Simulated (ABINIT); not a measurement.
# Structure of TaP

TaP, tetragonal, space group I4₁md (No. 109), with a = 3.312 Å and c = 11.290 Å. This is the relaxed structure, by PBEsol in ABINIT.

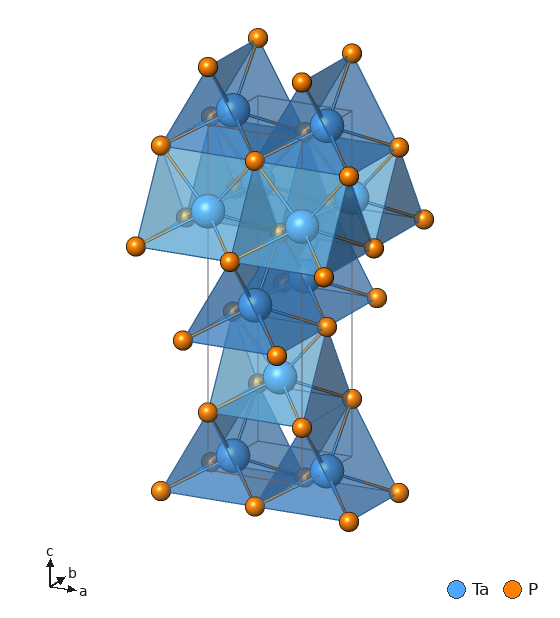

The Ta atoms sit inside the shaded polyhedra. The frame is the conventional cell. Atoms beyond the cell are drawn where they complete the neighbours of those inside.

Around each Ta lie six P, at the corners of a trigonal prism, 2.51–2.52 Å away. The TaP₆ trigonal prisms share faces, edges and corners with one another. Each P is bound to six Ta. The bonds link all atoms into one three-dimensional net.

With 4 formula units in a cell of 123.8 Å³ the density is 11.37 g/cm³.

Run time: 15 min on 4 MPI ranks of Arm Neoverse V2, shared host (ABINIT, relax cell and atoms, PBEsol, TaP, 4 atoms, k-mesh 12×12×12, cutoff 544.2 eV).
